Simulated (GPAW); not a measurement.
Consider LiMoO2 (C2/m).

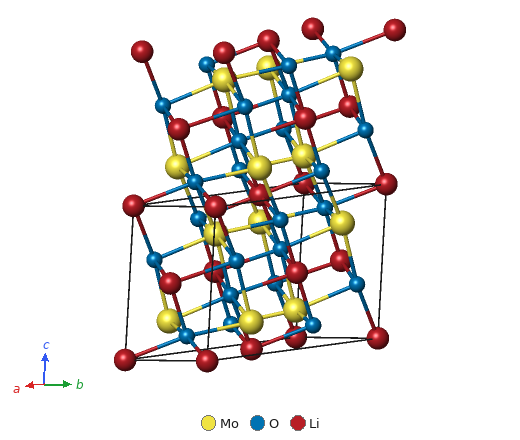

The structure (molybdenum yellow, oxygen blue, lithium red). 1×1×2 conventional cells are drawn. Some periodic images of atoms are drawn too.

```
Mo O Li
1.0
     5.26087   -1.55555    0.00000
     5.26087    1.55555    0.00000
    -0.77595    0.00000    4.93588
Mo O Li
2 4 2
Direct
  0.75302 0.75302 0.21654
  0.24698 0.24698 0.78346
  0.85940 0.85940 0.62908
  0.14060 0.14060 0.37092
  0.61383 0.61383 0.85859
  0.38617 0.38617 0.14141
  0.00000 0.00000 0.00000
  0.50000 0.50000 0.50000
```

Absorber: atom 8, with 2 O at 1.99 Å and 4 O at 2.31 Å (distorted octahedral, site symmetry 2/m). Method: GPAW, LDA, excited-electron core hole (neutral cell), 32-atom cell with 6.8 Å between holes, 3×4×3 k points, dipole transitions, Gaussian full width 0.9 eV up to 4 eV, rising linearly to 3.5 eV at 25 eV.

Q: Predict the near-edge structure at the Li K edge.

Main maxima up to 24 eV above the zero (height): 1.7 eV (1.60), 3.9 eV (3.81) and 7.8 eV (1.71). A K edge sees empty p states on the absorber. The total-energy difference is 58.20 eV. One term is added: -3.34 eV, since the hole is spin-paired here and a spin-polarised one costs that much less in the free atom (computed apart). The photon energy is then 54.86 eV. The tabulated edge of the element is 54.7 eV. The functional leaves an error in such absolute values: in the free atom LDA prices this hole 1.0 eV below PBE (computed apart), and PBE is itself good to a few eV.

The Li K spectrum (energy from the lowest empty level; intensity scaled to a mean of 1 over the first 20 eV; polarised curves are means over the symmetry-equivalent atoms):

| E (eV) | isotropic | ε ∥ x | ε ∥ y | ε ∥ z |
| --- | --- | --- | --- | --- |
| -2.0 | 0.00 | 0.00 | 0.00 | 0.00 |
| -0.5 | 0.01 | 0.00 | 0.02 | 0.00 |
| 1.0 | 0.85 | 0.83 | 1.12 | 0.62 |
| 2.5 | 0.95 | 1.01 | 1.19 | 0.65 |
| 4.0 | 3.77 | 4.10 | 4.92 | 2.28 |
| 5.5 | 1.55 | 2.09 | 0.88 | 1.67 |
| 7.0 | 1.58 | 1.68 | 0.95 | 2.11 |
| 8.5 | 1.51 | 1.08 | 1.31 | 2.14 |
| 10.0 | 1.19 | 0.60 | 1.10 | 1.86 |
| 11.5 | 0.63 | 0.48 | 0.39 | 1.00 |
| 13.0 | 0.32 | 0.36 | 0.26 | 0.33 |
| 14.5 | 0.26 | 0.33 | 0.25 | 0.21 |
| 16.0 | 0.26 | 0.25 | 0.30 | 0.24 |
| 17.5 | 0.32 | 0.27 | 0.37 | 0.31 |
| 19.0 | 0.37 | 0.47 | 0.35 | 0.28 |
| 20.5 | 0.44 | 0.63 | 0.41 | 0.28 |
| 22.0 | 0.50 | 0.59 | 0.55 | 0.35 |
| 23.5 | 0.58 | 0.56 | 0.70 | 0.48 |
| 25.0 | 0.62 | 0.56 | 0.73 | 0.57 |
| 26.5 | 0.56 | 0.52 | 0.63 | 0.54 |
| 28.0 | 0.47 | 0.46 | 0.54 | 0.41 |
| 29.5 | 0.41 | 0.41 | 0.51 | 0.31 |
| 31.0 | 0.36 | 0.35 | 0.45 | 0.27 |

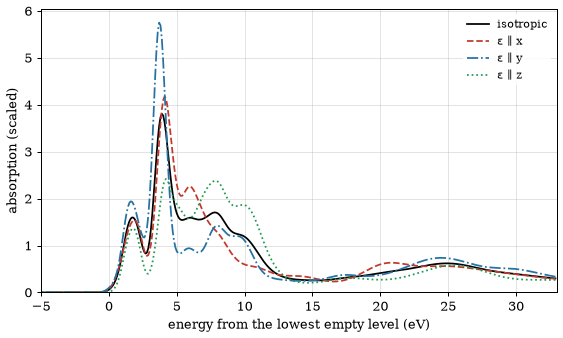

The Li K edge.

The unit cell's mesh shows no gap over 0.35 eV. That is right for a metallic compound; for a small-gap or correlated insulator it would be the fault of the functional or of the assumed magnetic order, and the hole would be screened too well. The crystal has 2 inequivalent Li sites and not all are shown here, while a measurement adds them all. The mesh is coarse (0.33 Å⁻¹ between points), so small maxima may be mesh ripples. Lifetime broadening is put in by hand, and intensities beyond about 20 eV depend on it and on the partial waves; weight that the partial waves miss at high energy is lost. The structure is a computed Materials Project entry and may be a hypothetical form.

Run times and hardware (GPAW, LDA, LiMoO2, cutoff 500 eV), all on 4 MPI ranks of Arm Neoverse N1, shared host:

| run | atoms | k-mesh | spectrum's k-mesh | empty bands | core hole | wall time |
| --- | --- | --- | --- | --- | --- | --- |
| SCF | 8 | 8×8×5 | – | – | – | 2.2 min |
| core-level spectrum | 32 | 3×3×3 | 3×4×3 | 235 | XCH | 26 min |

[Banner, clock and machine lines of the logs are left out without a mark of their own.]

[Logs are printed without paths, hosts, clocks, repeated set-up lines and the standing remarks that a program may print on its own settings, such as how far it seeks lower states.]

[Hosts, paths, dates, database ids (printed as entryN), source tags and the programs' standing remarks are cut or masked in the printed files.]

[Lists of maxima count a maximum above −3 eV only where it reaches 4 % of the highest in the window and stands out from its surroundings by 2 % of it (1.5 % where it reaches 55 %); shoulders and weaker maxima are passed over, and of the rest the first, up to two pre-edge ones and the few strongest are named.]
